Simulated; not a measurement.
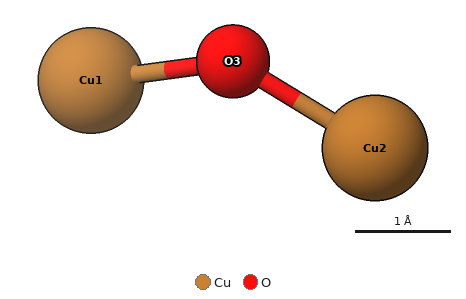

*The structure as given in the input (ball-and-stick view, seen at a tilt; atoms are numbered from 1 in the order of the input). Sticks mark near contacts.*

Cu$_{2}$O (charge +1): molecular dynamics

System: Cu$_{2}$O, charge +1, multiplicity 2.
Method: UKS revPBE/6-31G*.

The geometry comes from this level: r2SCAN-D4/def2-TZVP. Figures and captions count atoms from 1; the log counts them from 0 in places.

The input
```yaml
crystal:
  periodic: [false, false, false]
  atoms:
    - {symbol: Cu, position_ang: [-1.129238, -0.987347, 0.671141]}
    - {symbol: Cu, position_ang: [1.396760, 0.774593, -0.386675]}
    - {symbol: O, position_ang: [-0.267522, 0.212744, -0.284466]}
basis:
  gaussian: {orbitals: "6-31G*"}
total_charge: 1
magnetization: {spin_polarized: true, initial_magnetization: 1}
hamiltonian: {xc: {name: revPBE}}
md: {timestep: 2 fs, n_steps: 15, ensemble: nve, temperature: 1000, initial_velocities: maxwell_boltzmann, seed: 531}
scf: {omitted_lower_state_checks: [starts]}
```

Run as:
```bash
dft run in.yaml --threads 4 --pin off --events-out ev --progress --plain --max-ram 3916MiB
```

What the program printed
```
Functional definition: revPBE
  name "revPBE"
  cite "Zhang & Yang, Phys. Rev. Lett. 80, 890 (1998) doi:10.1103/PhysRevLett.80.890"
  cite "Perdew, Burke & Ernzerhof, Phys. Rev. Lett. 77, 3865 (1996) doi:10.1103/PhysRevLett.77.3865"
  parameter kappa = 1.245
  parameter beta = 0.06672455060314922
  exchange = pbe_x(kappa = kappa, mu = beta*pi^2/3)
  correlation = pbe_c(beta = beta)
these checks for a lower state are left out or cut short: starts
859 factors; their error is unknown
mean field evaluation 1: about -91270.7523 eV, gradient 9.6e1 eV
mean field evaluation 2: about -90608.0501 eV, gradient 3.9e2 eV
mean field evaluation 4: about -91286.2052 eV, gradient 5.0e1 eV
mean field evaluation 8: about -91297.6252 eV, gradient 2.1e0 eV
mean field evaluation 16: about -91297.6311 eV, gradient 5.2e-2 eV
mean field -91297.63106348 eV, -3355.1260578258 hartree, gradient 5.1e-6 eV, S^2 0.756176; 0 other end points of the search recorded, 0 dependent functions left out
the calculation of the forces begins
reference -91297.63111526 eV, -3355.1260597287 hartree; 33, 32 occupied and 54, 55 virtual orbitals, 859 factors
md step     0: t =     0.00 fs  T =  1000.0 K  F+E_penalty+E_count = -91297.63106348 eV  E_kin = 0.129260 eV  conserved = -91297.50180348 eV  (44 SCF iters)
these checks for a lower state are left out or cut short: starts, cluster_reference, orbital_swaps, neighbouring_geometries, increment
859 factors; their error is unknown
mean field evaluation 32: about -91297.5942 eV, gradient 4.9e-2 eV
mean field -91297.59421967 eV, -3355.1247038407 hartree, gradient 1.8e-6 eV, S^2 0.756382; 0 other end points of the search recorded, 0 dependent functions left out
[... from here on the field's lines of each further geometry are left out, up to the last ...]
md step     1: t =     2.00 fs  T =   717.0 K  F+E_penalty+E_count = -91297.59421967 eV  E_kin = 0.092679 eV  conserved = -91297.50154034 eV  (50 SCF iters)
md step     2: t =     4.00 fs  T =   451.1 K  F+E_penalty+E_count = -91297.55961948 eV  E_kin = 0.058312 eV  conserved = -91297.50130781 eV  (49 SCF iters)
md step     3: t =     6.00 fs  T =   230.5 K  F+E_penalty+E_count = -91297.53091945 eV  E_kin = 0.029796 eV  conserved = -91297.50112359 eV  (44 SCF iters)
md step     4: t =     8.00 fs  T =    77.7 K  F+E_penalty+E_count = -91297.51103547 eV  E_kin = 0.010037 eV  conserved = -91297.50099808 eV  (45 SCF iters)
md step     5: t =    10.00 fs  T =     7.8 K  F+E_penalty+E_count = -91297.50195051 eV  E_kin = 0.001011 eV  conserved = -91297.50093981 eV  (38 SCF iters)
md step     6: t =    12.00 fs  T =    28.2 K  F+E_penalty+E_count = -91297.50459279 eV  E_kin = 0.003642 eV  conserved = -91297.50095075 eV  (37 SCF iters)
md step     7: t =    14.00 fs  T =   137.4 K  F+E_penalty+E_count = -91297.51878693 eV  E_kin = 0.017756 eV  conserved = -91297.50103089 eV  (37 SCF iters)
md step     8: t =    16.00 fs  T =   325.5 K  F+E_penalty+E_count = -91297.54325511 eV  E_kin = 0.042077 eV  conserved = -91297.50117853 eV  (44 SCF iters)
md step     9: t =    18.00 fs  T =   574.7 K  F+E_penalty+E_count = -91297.57566793 eV  E_kin = 0.074283 eV  conserved = -91297.50138464 eV  (42 SCF iters)
md step    10: t =    20.00 fs  T =   859.8 K  F+E_penalty+E_count = -91297.61277405 eV  E_kin = 0.111136 eV  conserved = -91297.50163822 eV  (42 SCF iters)
md step    11: t =    22.00 fs  T =  1150.3 K  F+E_penalty+E_count = -91297.65060602 eV  E_kin = 0.148687 eV  conserved = -91297.50191935 eV  (45 SCF iters)
md step    12: t =    24.00 fs  T =  1412.7 K  F+E_penalty+E_count = -91297.68480758 eV  E_kin = 0.182606 eV  conserved = -91297.50220133 eV  (45 SCF iters)
md step    13: t =    26.00 fs  T =  1614.1 K  F+E_penalty+E_count = -91297.71108379 eV  E_kin = 0.208636 eV  conserved = -91297.50244824 eV  (49 SCF iters)
md step    14: t =    28.00 fs  T =  1726.3 K  F+E_penalty+E_count = -91297.72576603 eV  E_kin = 0.223146 eV  conserved = -91297.50262018 eV  (50 SCF iters)
the calculation of the forces begins
reference -91297.72647099 eV, -3355.1295639873 hartree; 33, 32 occupied and 54, 55 virtual orbitals, 859 factors
these checks for a lower state are left out or cut short: starts
859 factors; their error is unknown
mean field evaluation 224: about -91297.7405 eV, gradient 4.4e-2 eV
mean field -91297.72641941 eV, -3355.1295620916 hartree, gradient 3.5e-6 eV, S^2 0.755014; 0 other end points of the search recorded, 0 dependent functions left out
the calculation of the forces begins
reference -91297.72647099 eV, -3355.1295639873 hartree; 33, 32 occupied and 54, 55 virtual orbitals, 859 factors
md step    15: t =    30.00 fs  T =  1730.9 K  F+E_penalty+E_count = -91297.72641941 eV  E_kin = 0.223739 eV  conserved = -91297.50268071 eV  (22 SCF iters)
```

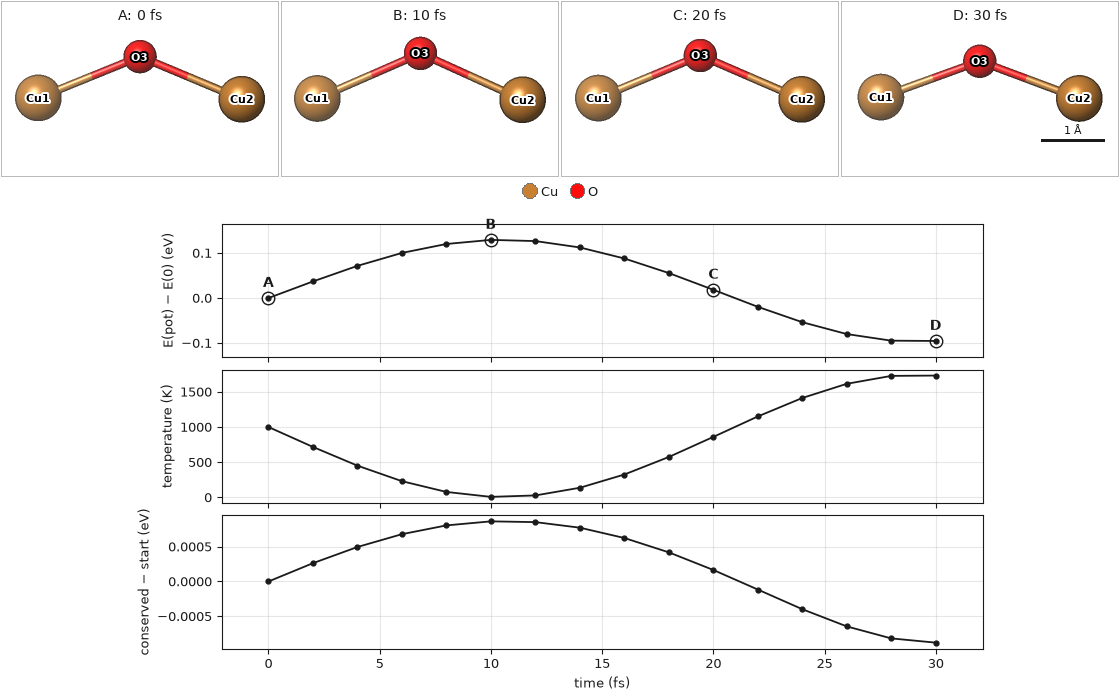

*Frames of the molecular dynamics (ball-and-stick, seen on its broad side) above the curves, on which the letters mark them.*

The trajectory kept here has 16 frames over 30 fs. The temperature starts at 1000 K, ranges from 8 to 1731 K and averages 1174 K over the second half. The potential energy ends 0.095 eV below its first value. The conserved quantity stays within 0.0017 eV. After an unweighted best fit of the last frame on the first, the root-mean-square displacement is 0.05 Å.

```
Total energy: -91297.72647099 eV, -3355.1295639873 hartree
Atom 0 at    -1.103593    -0.960568     0.651574 Å, force     0.031138    -0.148887     0.156348 eV/Å
Atom 1 at     1.360366     0.757710    -0.379876 Å, force    -0.045667    -0.121644     0.108273 eV/Å
Atom 2 at    -0.224828     0.173435    -0.233750 Å, force     0.014529     0.270531    -0.264620 eV/Å
Dipole moment:     0.227194    -0.175479     0.236423 e Å
Checks for a lower state left out: starts
```

Trajectory as extended XYZ (Å, eV, eV/Å), 16 frames, from step=0 to step=15
```
3
Properties=species:S:1:pos:R:3:forces:R:3 step=0 time_fs=0.0 energy=-91297.63106 temperature=1000.0
Cu   -1.1292   -0.9873    0.6711    0.9055   1.0544  -0.7990
Cu    1.3968    0.7746   -0.3867   -1.4720  -0.6039   0.1966
O    -0.2675    0.2127   -0.2845    0.5665  -0.4505   0.6023
3
Properties=species:S:1:pos:R:3:forces:R:3 step=1 time_fs=2.0 energy=-91297.59422 temperature=717.0
Cu   -1.1321   -0.9914    0.6743    1.0140   1.2303  -0.9439
Cu    1.4018    0.7763   -0.3870   -1.6579  -0.6534   0.1948
O    -0.2762    0.2218   -0.2958    0.6439  -0.5769   0.7491
3
Properties=species:S:1:pos:R:3:forces:R:3 step=2 time_fs=4.0 energy=-91297.55962 temperature=451.1
Cu   -1.1344   -0.9946    0.6769    1.0944   1.3674  -1.0580
Cu    1.4059    0.7776   -0.3872   -1.8019  -0.6889   0.1907
O    -0.2833    0.2295   -0.3054    0.7075  -0.6785   0.8673
3
Properties=species:S:1:pos:R:3:forces:R:3 step=3 time_fs=6.0 energy=-91297.53092 temperature=230.5
Cu   -1.1360   -0.9970    0.6789    1.1504   1.4671  -1.1417
Cu    1.4089    0.7786   -0.3873   -1.9051  -0.7124   0.1858
O    -0.2888    0.2355   -0.3129    0.7548  -0.7547   0.9560
3
Properties=species:S:1:pos:R:3:forces:R:3 step=4 time_fs=8.0 energy=-91297.51104 temperature=77.7
Cu   -1.1369   -0.9986    0.6802    1.1849   1.5315  -1.1962
Cu    1.4107    0.7790   -0.3873   -1.9688  -0.7256   0.1814
O    -0.2924    0.2397   -0.3180    0.7839  -0.8060   1.0148
3
Properties=species:S:1:pos:R:3:forces:R:3 step=5 time_fs=10.0 energy=-91297.50195 temperature=7.8
Cu   -1.1371   -0.9992    0.6807    1.2003   1.5619  -1.2222
Cu    1.4113    0.7791   -0.3871   -1.9936  -0.7293   0.1784
O    -0.2941    0.2420   -0.3207    0.7933  -0.8326   1.0438
3
Properties=species:S:1:pos:R:3:forces:R:3 step=6 time_fs=12.0 energy=-91297.50459 temperature=28.2
Cu   -1.1366   -0.9988    0.6805    1.1976   1.5591  -1.2201
Cu    1.4108    0.7787   -0.3869   -1.9798  -0.7243   0.1771
O    -0.2939    0.2422   -0.3209    0.7822  -0.8348   1.0430
3
Properties=species:S:1:pos:R:3:forces:R:3 step=7 time_fs=14.0 energy=-91297.51879 temperature=137.4
Cu   -1.1353   -0.9976    0.6796    1.1767   1.5228  -1.1898
Cu    1.4090    0.7778   -0.3865   -1.9272  -0.7102   0.1775
O    -0.2918    0.2404   -0.3186    0.7506  -0.8126   1.0123
3
Properties=species:S:1:pos:R:3:forces:R:3 step=8 time_fs=16.0 energy=-91297.54325 temperature=325.5
Cu   -1.1334   -0.9953    0.6780    1.1359   1.4517  -1.1304
Cu    1.4060    0.7766   -0.3861   -1.8352  -0.6864   0.1791
O    -0.2879    0.2367   -0.3139    0.6993  -0.7653   0.9513
3
Properties=species:S:1:pos:R:3:forces:R:3 step=9 time_fs=18.0 energy=-91297.57567 temperature=574.7
Cu   -1.1307   -0.9922    0.6756    1.0725   1.3439  -1.0406
Cu    1.4019    0.7749   -0.3855   -1.7028  -0.6519   0.1810
O    -0.2824    0.2312   -0.3068    0.6303  -0.6920   0.8596
3
Properties=species:S:1:pos:R:3:forces:R:3 step=10 time_fs=20.0 energy=-91297.61277 temperature=859.8
Cu   -1.1274   -0.9883    0.6726    0.9830   1.1966  -0.9189
Cu    1.3968    0.7728   -0.3848   -1.5293  -0.6049   0.1819
O    -0.2753    0.2239   -0.2977    0.5463  -0.5917   0.7370
3
Properties=species:S:1:pos:R:3:forces:R:3 step=11 time_fs=22.0 energy=-91297.65061 temperature=1150.3
Cu   -1.1234   -0.9837    0.6691    0.8630   1.0074  -0.7639
Cu    1.3908    0.7703   -0.3841   -1.3140  -0.5436   0.1800
O    -0.2668    0.2153   -0.2868    0.4510  -0.4638   0.5839
3
Properties=species:S:1:pos:R:3:forces:R:3 step=12 time_fs=24.0 energy=-91297.68481 temperature=1412.7
Cu   -1.1190   -0.9785    0.6651    0.7088   0.7751  -0.5755
Cu    1.3840    0.7675   -0.3832   -1.0569  -0.4663   0.1736
O    -0.2573    0.2055   -0.2745    0.3481  -0.3088   0.4019
3
Properties=species:S:1:pos:R:3:forces:R:3 step=13 time_fs=26.0 energy=-91297.71108 temperature=1614.1
Cu   -1.1141   -0.9727    0.6608    0.5177   0.5008  -0.3555
Cu    1.3765    0.7645   -0.3822   -0.7587  -0.3710   0.1606
O    -0.2470    0.1950   -0.2612    0.2410  -0.1299   0.1949
3
Properties=species:S:1:pos:R:3:forces:R:3 step=14 time_fs=28.0 energy=-91297.72577 temperature=1726.3
Cu   -1.1090   -0.9667    0.6562    0.2901   0.1895  -0.1087
Cu    1.3686    0.7612   -0.3811   -0.4208  -0.2563   0.1393
O    -0.2361    0.1841   -0.2474    0.1307   0.0668  -0.0306
3
Properties=species:S:1:pos:R:3:forces:R:3 step=15 time_fs=30.0 energy=-91297.72642 temperature=1730.9
Cu   -1.1036   -0.9606    0.6516    0.0311  -0.1489   0.1563
Cu    1.3604    0.7577   -0.3799   -0.0457  -0.1216   0.1083
O    -0.2248    0.1734   -0.2338    0.0145   0.2705  -0.2646
```

Key numbers

```json
{"quantity": "outcome", "value": "finished"}
{"quantity": "mean temperature over the second half", "value": "1174 K"}
{"quantity": "trajectory", "value": "15 steps, 30 fs"}
{"quantity": "ensemble", "value": "nve"}
{"quantity": "temperature in the input", "value": "1000 K"}
{"quantity": "time step", "value": "2 fs"}
{"quantity": "potential energy (last step)", "value": "−91297.7265 eV"}
{"quantity": "⟨S²⟩ (last step)", "value": "0.755"}
{"quantity": "SCF solution under orbital rotations (last step)", "value": "stable"}
{"quantity": "largest force (length of the vector) (last step)", "value": "0.379 eV/Å"}
{"quantity": "hardware", "value": "4 threads of Arm Neoverse V1, 23 GiB of memory available, shared host"}
{"quantity": "wall time", "value": "28 s (CPU time 1.7 min)"}
{"quantity": "peak memory", "value": "0.29 GiB"}
```

So short a trajectory is not equilibrated.
